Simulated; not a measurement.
# Magnetic order in a calculation of GdCBr

GdCBr (space group C2/m, No. 12). Collinear spins, PBEsol+U. Red arrows stand for moments up, blue ones for moments down; the arrows' direction in space is only a way to draw them. Other atoms are drawn small. Thin lines mark a cell that repeats in the calculation.

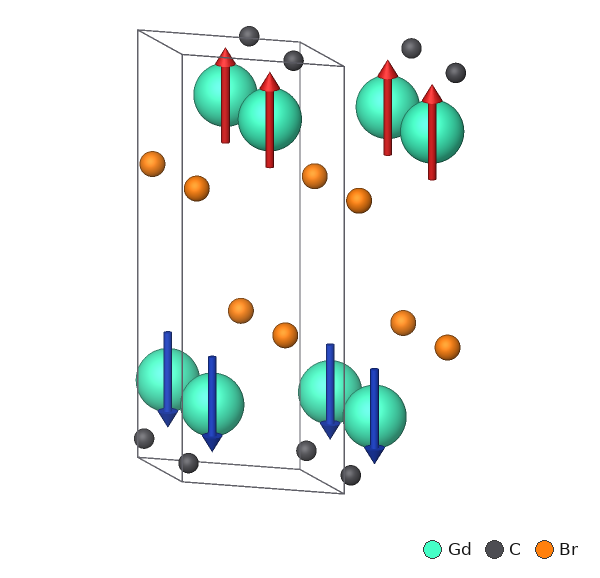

The Gd atoms carry 6.90 μB each, as the program attributes them to the atoms. Counted once each, as many moments point up as down, so the order is antiferromagnetic; the picture shows some atoms more than once. Seen from any one Gd atom, the one Gd at 3.45 Å is antiparallel; both Gd at 3.85 Å are parallel; both Gd at 3.93 Å are antiparallel. Whether this order is the lowest in energy takes runs of other orders to tell.

The run (SCF, PBEsol+U, spin-polarised, GdCBr, 6 atoms, k-mesh 8×8×4, cutoff 420 eV) took 58 s on 4 threads of Arm Neoverse V2, shared host.
